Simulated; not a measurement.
System: Cu.

```
Cu
1.0
     3.61500    0.00000    0.00000
     0.00000    3.61500    0.00000
     0.00000    0.00000    3.61500
Cu
4
Direct
  0.00000 0.00000 0.00000
  0.50000 0.50000 0.00000
  0.50000 0.00000 0.50000
  0.00000 0.50000 0.50000
```

Space group Fm-3m; computed pressure about −14 GPa in this cell.

All numbers below come from Kohn-Sham DFT of a periodic cell, PBEsol with D3(BJ), SSSP precision PAW.

Q: What will maps of the valence pseudo-density and electron localisation function show?

A: Cu–Cu (2.56 Å): the density is about 0.27 e/Å³ at the midpoint; the ELF is about 0.25 at the midpoint (no localised pair shows between them).

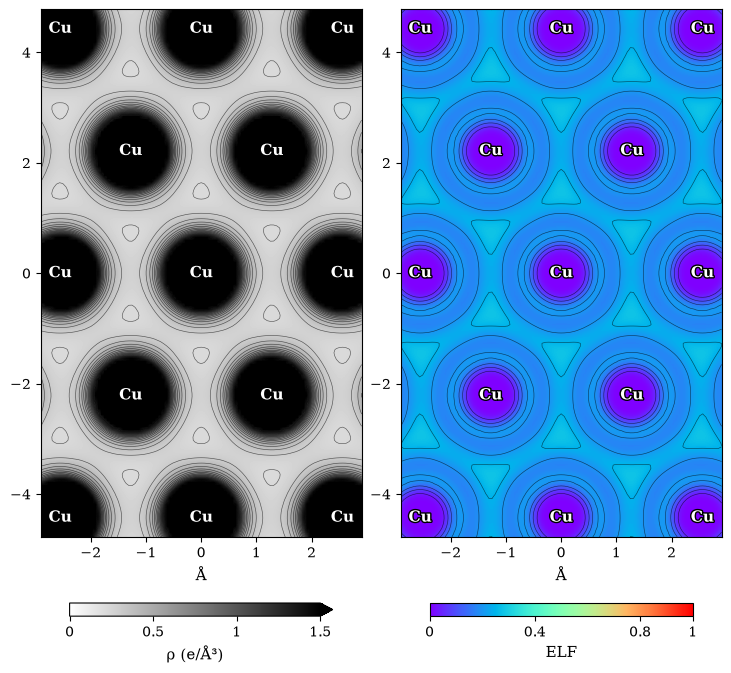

Computed valence pseudo-density and electron localisation function on the (111) plane of the conventional cell, in this order. 

The PBEsol+D3(BJ) single point behind this took 2.8 s on one thread of Arm Neoverse V2, with a peak memory of 0.39 GiB. The host was shared with other jobs. The program was a development build.
